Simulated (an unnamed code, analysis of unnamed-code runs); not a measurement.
**H_i (bond centre, by N) in Li9S3N (Pm-3m), charge 0**

How does the lattice of Li9S3N (Pm-3m) respond to H_i (bond centre, by N) at charge 0, and which states lie at the filling edge? The model is a cell of 104 host atoms with 1 H put in.

Method: plane-wave PAW DFT, PBEsol; relaxation and single points of a defect supercell, in the unnamed code.

### Step 1. Set-up

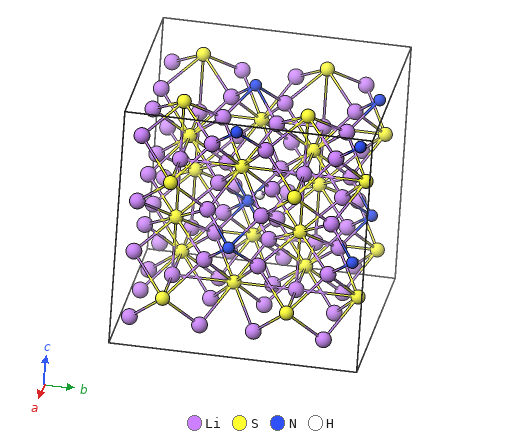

The starting structure, seen slightly off an axis (lithium purple, sulfur yellow, nitrogen blue, hydrogen white). Bonds to atoms that aren't drawn are left out.

The cell holds 105 atoms: 72 Li, 24 S, 8 N and 1 H. Its edges and angles: a = 10.909 Å, b = 10.909 Å, c = 10.909 Å, α = 90.0°, β = 90.0°, γ = 90.0°. It derives from Li9S3N (space group Pm-3m). Nearest the centre at fractional (0.554, 0.554, 0.554): H105 at 0.00 Å, N104 at 1.02 Å, Li93 at 1.03 Å, Li44 at 1.96 Å, Li69 at 1.96 Å, Li87 at 1.96 Å, Li60 at 2.58 Å, Li27 at 2.58 Å.

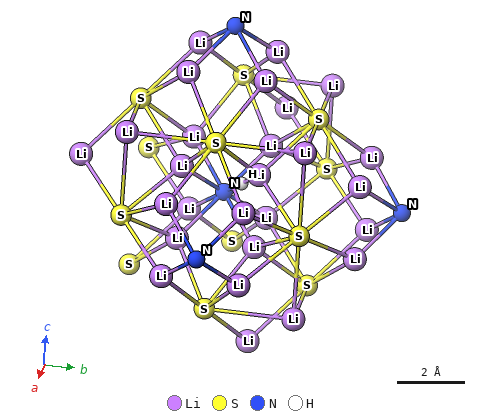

The atoms within 5 Å of the centre.

Screening for the image-charge correction: ε∞ = 4.54, ε0 = 11.18, from a response run on this crystal (DFPT, PBEsol) at that run's own cell.

The cell's shortest repeat is 10.9 Å.

The total moment is held at 1 μB.

### Step 2. Geometry, PBEsol

Random displacements of about 0.05 Å break the site symmetry at the start, so that the relaxation can reach a distorted minimum if there is one. Forces are taken at the zone centre alone. The electron count is odd, so at least one spin is unpaired; this run locks the moment at 1 μB.

The input, q0_M1.relax_smeared/input.yaml:

```yaml
crystal:
  lattice:
    - [10.90945604, 0.0, 0.0]
    - [0.0, 10.90945604, 0.0]
    - [0.0, 0.0, 10.90945604]
  atoms:
    - { symbol: Li, position: [0.39151863, 0.10848137, 0.39151863] }
    - { symbol: Li, position: [0.10848137, 0.10848137, 0.10848137] }
    - { symbol: Li, position: [0.39151863, 0.39151863, 0.39151863] }
    - { symbol: Li, position: [0.10848137, 0.39151863, 0.10848137] }
    - { symbol: Li, position: [0.39151863, 0.10848137, 0.10848137] }
    - { symbol: Li, position: [0.39151863, 0.39151863, 0.10848137] }
    - { symbol: Li, position: [0.25, 0.25, 0.25] }
    - { symbol: Li, position: [0.10848137, 0.39151863, 0.39151863] }
    - { symbol: Li, position: [0.10848137, 0.10848137, 0.39151863] }
    - { symbol: S, position: [0.25, 0.25, 0.0] }
    - { symbol: S, position: [0.0, 0.25, 0.25] }
    - { symbol: S, position: [0.25, 0.0, 0.25] }
    - { symbol: "N", position: [0.0, 0.0, 0.0] }
    - { symbol: Li, position: [0.39151863, 0.10848137, 0.89151863] }
    - { symbol: Li, position: [0.10848137, 0.10848137, 0.60848137] }
    - { symbol: Li, position: [0.39151863, 0.39151863, 0.89151863] }
    - { symbol: Li, position: [0.10848137, 0.39151863, 0.60848137] }
    - { symbol: Li, position: [0.39151863, 0.10848137, 0.60848137] }
    - { symbol: Li, position: [0.39151863, 0.39151863, 0.60848137] }
    - { symbol: Li, position: [0.25, 0.25, 0.75] }
    - { symbol: Li, position: [0.10848137, 0.39151863, 0.89151863] }
    - { symbol: Li, position: [0.10848137, 0.10848137, 0.89151863] }
    - { symbol: S, position: [0.25, 0.25, 0.5] }
    - { symbol: S, position: [0.0, 0.25, 0.75] }
    - { symbol: S, position: [0.25, 0.0, 0.75] }
    - { symbol: "N", position: [0.0, 0.0, 0.5] }
    - { symbol: Li, position: [0.39151863, 0.60848137, 0.39151863] }
    - { symbol: Li, position: [0.10848137, 0.60848137, 0.10848137] }
    - { symbol: Li, position: [0.39151863, 0.89151863, 0.39151863] }
    - { symbol: Li, position: [0.10848137, 0.89151863, 0.10848137] }
    - { symbol: Li, position: [0.39151863, 0.60848137, 0.10848137] }
    - { symbol: Li, position: [0.39151863, 0.89151863, 0.10848137] }
    - { symbol: Li, position: [0.25, 0.75, 0.25] }
    - { symbol: Li, position: [0.10848137, 0.89151863, 0.39151863] }
    - { symbol: Li, position: [0.10848137, 0.60848137, 0.39151863] }
    - { symbol: S, position: [0.25, 0.75, 0.0] }
    - { symbol: S, position: [0.0, 0.75, 0.25] }
    - { symbol: S, position: [0.25, 0.5, 0.25] }
    - { symbol: "N", position: [0.0, 0.5, 0.0] }
    - { symbol: Li, position: [0.39151863, 0.60848137, 0.89151863] }
    - { symbol: Li, position: [0.10848137, 0.60848137, 0.60848137] }
    - { symbol: Li, position: [0.39151863, 0.89151863, 0.89151863] }
    - { symbol: Li, position: [0.10848137, 0.89151863, 0.60848137] }
    - { symbol: Li, position: [0.39151863, 0.60848137, 0.60848137] }
    - { symbol: Li, position: [0.39151863, 0.89151863, 0.60848137] }
    - { symbol: Li, position: [0.25, 0.75, 0.75] }
    - { symbol: Li, position: [0.10848137, 0.89151863, 0.89151863] }
    - { symbol: Li, position: [0.10848137, 0.60848137, 0.89151863] }
    - { symbol: S, position: [0.25, 0.75, 0.5] }
    - { symbol: S, position: [0.0, 0.75, 0.75] }
    - { symbol: S, position: [0.25, 0.5, 0.75] }
    - { symbol: "N", position: [0.0, 0.5, 0.5] }
    - { symbol: Li, position: [0.89151863, 0.10848137, 0.39151863] }
    - { symbol: Li, position: [0.60848137, 0.10848137, 0.10848137] }
    - { symbol: Li, position: [0.89151863, 0.39151863, 0.39151863] }
    - { symbol: Li, position: [0.60848137, 0.39151863, 0.10848137] }
    - { symbol: Li, position: [0.89151863, 0.10848137, 0.10848137] }
    - { symbol: Li, position: [0.89151863, 0.39151863, 0.10848137] }
    - { symbol: Li, position: [0.75, 0.25, 0.25] }
    - { symbol: Li, position: [0.60848137, 0.39151863, 0.39151863] }
    - { symbol: Li, position: [0.60848137, 0.10848137, 0.39151863] }
    - { symbol: S, position: [0.75, 0.25, 0.0] }
    - { symbol: S, position: [0.5, 0.25, 0.25] }
    - { symbol: S, position: [0.75, 0.0, 0.25] }
    - { symbol: "N", position: [0.5, 0.0, 0.0] }
    - { symbol: Li, position: [0.89151863, 0.10848137, 0.89151863] }
    - { symbol: Li, position: [0.60848137, 0.10848137, 0.60848137] }
    - { symbol: Li, position: [0.89151863, 0.39151863, 0.89151863] }
    - { symbol: Li, position: [0.60848137, 0.39151863, 0.60848137] }
    - { symbol: Li, position: [0.89151863, 0.10848137, 0.60848137] }
    - { symbol: Li, position: [0.89151863, 0.39151863, 0.60848137] }
    - { symbol: Li, position: [0.75, 0.25, 0.75] }
    - { symbol: Li, position: [0.60848137, 0.39151863, 0.89151863] }
    - { symbol: Li, position: [0.60848137, 0.10848137, 0.89151863] }
    - { symbol: S, position: [0.75, 0.25, 0.5] }
    - { symbol: S, position: [0.5, 0.25, 0.75] }
    - { symbol: S, position: [0.75, 0.0, 0.75] }
    - { symbol: "N", position: [0.5, 0.0, 0.5] }
    - { symbol: Li, position: [0.89151863, 0.60848137, 0.39151863] }
    - { symbol: Li, position: [0.60848137, 0.60848137, 0.10848137] }
    - { symbol: Li, position: [0.89151863, 0.89151863, 0.39151863] }
    - { symbol: Li, position: [0.60848137, 0.89151863, 0.10848137] }
    - { symbol: Li, position: [0.89151863, 0.60848137, 0.10848137] }
    - { symbol: Li, position: [0.89151863, 0.89151863, 0.10848137] }
    - { symbol: Li, position: [0.75, 0.75, 0.25] }
    - { symbol: Li, position: [0.60848137, 0.89151863, 0.39151863] }
    - { symbol: Li, position: [0.60848137, 0.60848137, 0.39151863] }
    - { symbol: S, position: [0.75, 0.75, 0.0] }
    - { symbol: S, position: [0.5, 0.75, 0.25] }
    - { symbol: S, position: [0.75, 0.5, 0.25] }
    - { symbol: "N", position: [0.5, 0.5, 0.0] }
    - { symbol: Li, position: [0.89151863, 0.60848137, 0.89151863] }
    - { symbol: Li, position: [0.60848137, 0.60848137, 0.60848137] }
    - { symbol: Li, position: [0.89151863, 0.89151863, 0.89151863] }
    - { symbol: Li, position: [0.60848137, 0.89151863, 0.60848137] }
    - { symbol: Li, position: [0.89151863, 0.60848137, 0.60848137] }
    - { symbol: Li, position: [0.89151863, 0.89151863, 0.60848137] }
    - { symbol: Li, position: [0.75, 0.75, 0.75] }
    - { symbol: Li, position: [0.60848137, 0.89151863, 0.89151863] }
    - { symbol: Li, position: [0.60848137, 0.60848137, 0.89151863] }
    - { symbol: S, position: [0.75, 0.75, 0.5] }
    - { symbol: S, position: [0.5, 0.75, 0.75] }
    - { symbol: S, position: [0.75, 0.5, 0.75] }
    - { symbol: "N", position: [0.5, 0.5, 0.5] }
    - { symbol: H, position: [0.554215, 0.554215, 0.554215] }
  host:
    repeats: [2, 2, 2]
    atoms:
      - { symbol: Li, position: [0.78303726, 0.21696274, 0.78303726] }
      - { symbol: Li, position: [0.21696274, 0.21696274, 0.21696274] }
      # ... 11 more atoms of the perfect host
basis:
  ecutwfc: 420
  xc_grid: 2
hamiltonian:
  xc: pbesol
kpoints:
  mp_grid: { grid: [1, 1, 1] }
magnetization:
  spin_polarized: true
  initial_magnetization: 1
  spin_locking: { lock_magnetization: hard }
scf:
  occupations: { method: fermi_dirac, width: 0.01 }
  max_iter: 60
output:
  forces: true
  charged_corrections:
    epsilon: 4.54
    static_epsilon: 11.18
    defect_position: [0.554215, 0.554215, 0.554215]
relax:
  f_tol: 0.01
  max_steps: 80
  random_displacement: { amplitude: 0.05, seed: 4767 }
checkpoint:
  write: "../q0_M1.relax_smeared.run"
  compress: false
  write_wavefunctions: true
  write_every: 100000
```

Command:

```sh
$ dft run input.yaml --threads 4 --pin off --max-ram 7536MiB --backend cpu --events-out ev --progress --plain --runs-dir out
```

Numbers of over 12 decimals in the logs are rounded to 6 here.

What it wrote:

```text
[... repeated set-up lines and file paths are left out, and long positions are rounded to six places ...]
Engine: dft, aarch64-unknown-linux-gnu
Pseudopotentials: kind: paw
Pseudopotential: Li, paw, valence charge 3, recommended cutoff 420 eV (normal), Li.paw
Pseudopotential: S, paw, valence charge 6, recommended cutoff 420 eV (normal), S.paw
Pseudopotential: N, paw, valence charge 5, recommended cutoff 420 eV (normal), N.paw
Pseudopotential: H, paw, valence charge 1, recommended cutoff 420 eV (normal), H.paw
Functional definition: PBEsol
  exchange = pbesol_x
  correlation = pbesol_c
Crystal: 105 atoms, lattice volume = 1298.402 Å³
Basis set: ecut = 420 eV, 25413 PW (Γ), exchange–correlation on 150×150×150 points (8 copies of the dense FFT grid, shifted against one another)
Bands: 306, of which v1, the nominal top of the filled ones, is band 201 counted from 1 (200 counted from 0)
Symmetry: 1 space group operations
k-points: 1
Non-local potential: Li, projectors of the file, l = 0: 3, l = 1: 2, l = 2: 1
Non-local potential: S, projectors of the file, l = 0: 2, l = 1: 2, l = 2: 2
Non-local potential: N, projectors of the file, l = 0: 2, l = 1: 2, l = 2: 1
Non-local potential: H, projectors of the file, l = 0: 2, l = 1: 1
PAW form: soft (Blöchl's): semilocal exchange-correlation on the pseudo side does not see the compensation charge
PAW frozen core: S, regenerated for the run's functional, and the local potential with it (the file was generated under x = pbe(κ = 0.804, μ = 0.219515), c = pbe(β = 0.066725))
PAW frozen core: N, regenerated for the run's functional, and the local potential with it (the file was generated under x = pbe(κ = 0.804, μ = 0.219515), c = pbe(β = 0.066725))
PAW one-centre angular grid: Li, 110 points (default); XC on 64 Gauss nodes
PAW one-centre angular grid: S, 110 points (default); XC on 64 Gauss nodes
PAW one-centre angular grid: N, 110 points (default); XC on 64 Gauss nodes
PAW one-centre angular grid: H, 110 points (default); XC on 64 Gauss nodes
Initial density: superposition of atomic densities (chi_scale 0.1, normalization cell, long waves kept (reshape's long-wave potential 0.05 eV rms))
Starting moments: Σ|m| = 1 μB on 105 of 105 sites
Initial wavefunctions: pseudopotential atomic-orbital guess
Functional: x = pbesol(κ = 0.804, μ = 0.123457), c = pbesol(β = 0.046)
SCF iter   1: F=—  HF=-39016.912644 eV  |F-HF|=—  |Δ(HF+E_count)|=         —  Δρ=2.09e-2 (↑1.97e-2 ↓2.09e-2)  dr2=4.68e1  dr2_m=1.53e-2  M=1.000 μB ∫|m|=1.001 μB  β_m=0.30  ethr=3.10e-3  ⟨swp⟩=7.0  Hψ=2882  notcnv=0  defer=140
preconditioner: auto → Resta (q_TF=auto, 2.243 Å⁻¹)  ε∞=3.4  [insulator: Δε(μ)=0.041 eV  Ē_g=10.549 eV  σ=0.010 eV  W_gap=0.77  n_scr=250 (ndim 8)  ℏωp=16.5 eV  f_vac=0.000  D(μ)=20.20/eV (n_scr^D=92)  ε∞_Penn≈3.4]
spin=Collinear: Resta preconditioning applied to the charge; magnetization (m = ρ↑ − ρ↓) channel mixes plain (no charge-response kernel on spin).
SCF iter   2: F=—  HF=-39007.597975 eV  |F-HF|=—  |Δ(HF+E_count)|=    9.31e0  Δρ=1.27e-2 (↑1.17e-2 ↓1.27e-2)  dr2=1.44e1  dr2_m=8.03e-3  M=1.000 μB ∫|m|=1.018 μB  β_m=0.44  ethr=3.10e-3  ⟨swp⟩=2.0  Hψ=972  notcnv=0  defer=198
SCF iter   3: F=—  HF=-39003.943303 eV  |F-HF|=—  |Δ(HF+E_count)|=    3.65e0  Δρ=6.25e-3 (↑5.94e-3 ↓6.25e-3)  dr2=2.82e0  dr2_m=1.66e-3  M=1.000 μB ∫|m|=1.106 μB  β_m=0.62  ethr=3.10e-3  ⟨swp⟩=2.5  Hψ=873  notcnv=0  defer=198
SCF iter   4: F=—  HF=-39003.162321 eV  |F-HF|=—  |Δ(HF+E_count)|=   7.81e-1  Δρ=1.10e-3 (↑1.08e-3 ↓1.10e-3)  dr2=7.26e-2  dr2_m=1.71e-4  M=1.000 μB ∫|m|=1.237 μB  β_m=0.73  ethr=7.03e-4  ⟨swp⟩=2.0  Hψ=762  notcnv=0  defer=198
SCF iter   5: F=—  HF=-39003.173085 eV  |F-HF|=—  |Δ(HF+E_count)|=   1.08e-2  Δρ=5.37e-4 (↑5.37e-4 ↓5.25e-4)  dr2=1.51e-2  dr2_m=2.64e-5  M=1.000 μB ∫|m|=1.273 μB  β_m=0.72  ethr=1.81e-5  ⟨swp⟩=3.0  Hψ=939  notcnv=0  defer=198
SCF iter   6: F=—  HF=-39003.173686 eV  |F-HF|=—  |Δ(HF+E_count)|=   6.01e-4  Δρ=2.78e-4 (↑2.75e-4 ↓2.78e-4)  dr2=4.59e-3  dr2_m=6.72e-6  M=1.000 μB ∫|m|=1.282 μB  β_m=0.67  ethr=3.78e-6  ⟨swp⟩=3.0  Hψ=686  notcnv=0  defer=198
SCF iter   7: F=—  HF=-39003.173552 eV  |F-HF|=—  |Δ(HF+E_count)|=   1.33e-4  Δρ=8.18e-5 (↑7.86e-5 ↓8.18e-5)  dr2=3.77e-4  dr2_m=1.43e-6  M=1.000 μB ∫|m|=1.288 μB  β_m=0.64  ethr=1.14e-6  ⟨swp⟩=2.0  Hψ=626  notcnv=0  defer=198
SCF iter   8: F=—  HF=-39003.172605 eV  |F-HF|=—  |Δ(HF+E_count)|=   9.47e-4  Δρ=2.68e-5 (↑2.68e-5 ↓2.45e-5)  dr2=4.73e-5  dr2_m=4.02e-7  M=1.000 μB ∫|m|=1.290 μB  β_m=0.72  ethr=9.41e-8  ⟨swp⟩=3.0  Hψ=767  notcnv=0  defer=198
SCF iter   9: F=—  HF=-39003.172619 eV  |F-HF|=—  |Δ(HF+E_count)|=   1.41e-5  Δρ=7.62e-6 (↑7.62e-6 ↓6.83e-6)  dr2=4.90e-6  dr2_m=4.68e-8  M=1.000 μB ∫|m|=1.291 μB  β_m=0.82  ethr=1.18e-8  ⟨swp⟩=2.0  Hψ=672  notcnv=0  defer=198
SCF iter  10: F=-39003.172619 eV  HF=-39003.172620 eV  |F-HF|=1.04e-6  |Δ(HF+E_count)|=   9.72e-7  Δρ=4.41e-6 (↑4.41e-6 ↓4.34e-6)  dr2=1.41e-6  dr2_m=2.85e-9  M=1.000 μB ∫|m|=1.292 μB  ethr=6.23e-10  ⟨swp⟩=3.0  Hψ=1279  notcnv=0
SCF 1 converged in 10 iterations: F = -39003.172619 eV  dr2 = 1.41e-6
  greatest PAW one-centre occupation: 1.000 electrons in one spin orbital (limit 2), on the Li atom at site 92 (counted from 0), in its partial waves of l = 0
[...]
relax step   7: F+E_penalty+E_count = -39006.26488059 eV  Δ(F+E_penalty+E_count) = -4.600e-3 eV  max|allowed force component| = 5.822e-1 eV/Å  Δτ_max = 0.1022 Å  (9 SCF iters, dr2 threshold 2.86e-6 eV, accepted)
relax step   8: F+E_penalty+E_count = -39006.28040377 eV  Δ(F+E_penalty+E_count) = -1.552e-2 eV  max|allowed force component| = 3.032e-1 eV/Å  Δτ_max = 0.0544 Å  (5 SCF iters, dr2 threshold 1.00e-4 eV, accepted)
relax step   9: F+E_penalty+E_count = -39006.32252090 eV  Δ(F+E_penalty+E_count) = -4.212e-2 eV  max|allowed force component| = 3.449e-1 eV/Å  Δτ_max = 0.2000 Å  (8 SCF iters, dr2 threshold 2.49e-5 eV, accepted)
relax step  10: F+E_penalty+E_count = -39006.37221760 eV  Δ(F+E_penalty+E_count) = -4.970e-2 eV  max|allowed force component| = 4.812e-1 eV/Å  Δτ_max = 0.1439 Å  (7 SCF iters, dr2 threshold 3.23e-5 eV, accepted)
relax step  11: F+E_penalty+E_count = -39006.42411511 eV  Δ(F+E_penalty+E_count) = -5.190e-2 eV  max|allowed force component| = 1.092e0 eV/Å  Δτ_max = 0.1951 Å  (5 SCF iters, dr2 threshold 1.00e-4 eV, accepted)
relax step  12: F+E_penalty+E_count = -39006.46416911 eV  Δ(F+E_penalty+E_count) = -4.005e-2 eV  max|allowed force component| = 5.002e-2 eV/Å  Δτ_max = 0.0978 Å  (5 SCF iters, dr2 threshold 1.00e-4 eV, accepted)
relax step  13: F+E_penalty+E_count = -39006.46420723 eV  Δ(F+E_penalty+E_count) = -3.812e-5 eV  max|allowed force component| = 5.001e-2 eV/Å  Δτ_max = 0.0000 Å  (6 SCF iters, accepted)
relax step  14: F+E_penalty+E_count = -39006.43044312 eV  Δ(F+E_penalty+E_count) = +3.376e-2 eV  max|allowed force component| = 9.928e-2 eV/Å  Δτ_max = 0.0270 Å  (8 SCF iters, dr2 threshold 1.56e-7 eV, rejected (line search))
relax step  15: F+E_penalty+E_count = -39006.47210312 eV  Δ(F+E_penalty+E_count) = -7.896e-3 eV  max|allowed force component| = 1.295e-2 eV/Å  Δτ_max = 0.0131 Å  (9 SCF iters, accepted)
relax step  16: F+E_penalty+E_count = -39006.47217915 eV  Δ(F+E_penalty+E_count) = -7.603e-5 eV  max|allowed force component| = 1.348e-2 eV/Å  Δτ_max = 0.0047 Å  (6 SCF iters, accepted)
[...]
relax step  17: F+E_penalty+E_count = -39006.47242379 eV  Δ(F+E_penalty+E_count) = -2.446e-4 eV  max|allowed force component| = 1.835e-3 eV/Å  Δτ_max = 0.0036 Å  (5 SCF iters, accepted)
NSCF: frozen V_eff on 1 k-points
the band table was solved once a step of the walk had ended and its energy, with any forces and stress, was formed, with the checks that follow a solve (2611 applications of the Hamiltonian). They found nothing against the state; [...]
SCF converged after 5 iterations
Magnetization: 1.0000 μB (201.0000 up, 200.0000 down)
Absolute magnetization: 1.2744 μB (∫|ρ↑−ρ↓|, with the PAW one-centre terms)
Spin contamination: 0.0029 ħ² per cell (⟨S²⟩ above its minimum at these occupations)
Per-site moments (μB) at R_I (Å): [(0.00188169, 0.844219), (0.00174173, 0.841040), (0.00359043, 0.868332), [... 102 left out ...]
Free energy (F): -39006.472424 eV
Harris-Foulkes:  -39006.472424 eV  (|F-HF|=1.87e-9)
Internal energy: -39006.472414 eV  (E = F + TS)
E sigma→0 (E₀):  -39006.472419 eV
Entropy (-TS):   -0.000010 eV (-0.000 meV/atom)
Fermi energy:    5.970586 (↑ 5.971131, ↓ 4.909592) eV
--- Per-component energies (eV) ---
  E_band       = -5953.696877
  E_kinetic    = 5274.342845
  E_local      = -12739.539685  (includes V_loc(G=0)·N_el)
  E_nonlocal   = -1333.134756
  E_hartree    = 3870.271528
  E_xc         = -3611.651940
  E_vxc        = -3782.236558  (∫ρ·V_xc dr)
  E_paw        = -16411.813044  (= ΣΔE_a)
  E_vpaw       = -1113.671856  (= ΣTr[D̂ρ^β])
  E_aug_tail   = 0.000850  (compensation charges beyond the density's cutoff)
  E_ewald      = -14056.659785
  E_core_change = 1.711574  (= ΣΔE_core)
  E_smearing   = -0.000010  (= −TS)
  E_closure    = 0.000000  (closes the sum)
  Σ components = -39006.472424   (vs F -39006.472424, Δ=0.00e0)
--- Forces (eV/Å), atoms counted from 1 ---
  atom   1  Li     0.00007614    -0.00003869     0.00066449
  atom   2  Li    -0.00026442     0.00004954    -0.00010754
  atom   3  Li     0.00018949    -0.00003656    -0.00026233
  [... 15 atoms left out ...]
  atom  19  Li     0.00075157    -0.00041589     0.00063004
  [... 7 atoms left out ...]
  atom  27  Li    -0.00027481     0.00063280    -0.00003534
  [... 16 atoms left out ...]
  atom  44  Li    -0.00009173    -0.00033140    -0.00147912
  [... 15 atoms left out ...]
  atom  60  Li     0.00053201    -0.00029660     0.00087950
  [... 8 atoms left out ...]
  atom  69  Li    -0.00055418    -0.00028125    -0.00070557
  [... 17 atoms left out ...]
  atom  87  Li    -0.00051412    -0.00043808     0.00076910
  [... 5 atoms left out ...]
  atom  93  Li    -0.00064083    -0.00039822    -0.00071578
  [... 10 atoms left out ...]
  atom 104  N      0.00067444    -0.00008643    -0.00054563
  atom 105  H      0.00102175     0.00173706    -0.00050572
  max |Σ_I F_I| component: 1.27e-5 eV/Å
--- Band table (eV) ---
  k-point 0 ↑: bands = ["-41.5897", "-41.5895", "-41.5895", "-41.5893", [... 298 left out ...] "11.3593", "11.3774", "11.3777", "11.3857"]
  k-point 0 ↓: bands = ["-41.5896", "-41.5894", "-41.5894", "-41.5892", [... 298 left out ...] "11.3662", "11.3892", "11.3895", "11.3968"]
--- Relaxed structure (17 steps of the walk, 16 accepted, 0 SCFs on fresh bases) ---
  F+E_penalty+E_count = -39006.47242379 eV   max|allowed force component| = 1.835e-3 eV/Å
  atoms:
    - { symbol: Li, position: [0.392386, 0.108232, 0.392584] }
    - { symbol: Li, position: [0.107921, 0.109040, 0.108157] }
    - { symbol: Li, position: [0.388190, 0.388401, 0.388455] }
    [... 15 atoms left out ...]
    - { symbol: Li, position: [0.388194, 0.388409, 0.612514] }
    [... 7 atoms left out ...]
    - { symbol: Li, position: [0.379463, 0.613142, 0.379652] }
    [... 16 atoms left out ...]
    - { symbol: Li, position: [0.379441, 0.613152, 0.621347] }
    [... 15 atoms left out ...]
    - { symbol: Li, position: [0.612265, 0.388419, 0.388418] }
    [... 8 atoms left out ...]
    - { symbol: Li, position: [0.612305, 0.388430, 0.612533] }
    [... 17 atoms left out ...]
    - { symbol: Li, position: [0.621107, 0.613161, 0.379650] }
    [... 5 atoms left out ...]
    - { symbol: Li, position: [0.621117, 0.613190, 0.621322] }
    [... 10 atoms left out ...]
    - { symbol: N, position: [0.500242, 0.498508, 0.500493] }
    - { symbol: H, position: [0.500232, 0.595228, 0.500516] }
```

Run time: 4.2 min. Hardware: 4 threads of Arm Neoverse V2, shared host; peak memory 2.5 GiB; 16 min of CPU time.

(Continued in part 2 of 2.)

[Logs are printed without paths, hosts, clocks, repeated set-up lines and the standing remarks that a program may print on its own settings, such as how far it seeks lower states.]

[Hosts, paths, dates, database ids (printed as entryN), source tags and the programs' standing remarks are cut or masked in the printed files.]

[A defect's name tells the site on which it was built; relaxed atoms can leave that site.]

[For some hosts the program warned that the k-mesh of the response run may be too coarse for force constants and the static dielectric constant; such warnings are not shown here.]
